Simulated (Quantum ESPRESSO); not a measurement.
# The crystal structure of NdCoSi

NdCoSi, tetragonal, space group P4/nmm (No. 129); a = 3.881 Å and c = 7.092 Å. The picture shows the structure after relaxing cell and atoms with LDA in Quantum ESPRESSO.

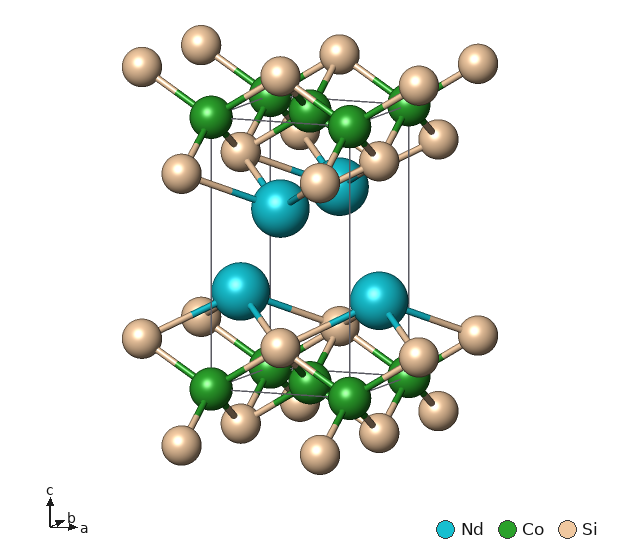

Thin lines mark the conventional cell. Atoms beyond the cell are drawn where they complete the neighbours of those inside.

**How many Si atoms surround each Nd, and how far away?** Four Si, 2.95 Å away.

**How many Si atoms surround each Co, and how are they arranged?** Four Si, at the corners of a distorted tetrahedron, 2.28 Å away.

Whether NdCoSi takes this structure at room conditions isn't tested here.

Run time: 46 min on 4 MPI ranks of Arm Neoverse V1, shared host (Quantum ESPRESSO's pw.x, cell relaxation, LDA, spin-polarised, NdCoSi, 6 atoms, k-mesh 6×6×4, cutoff 1306.1 eV).

[This study's Quantum ESPRESSO runs used version 7.5.]
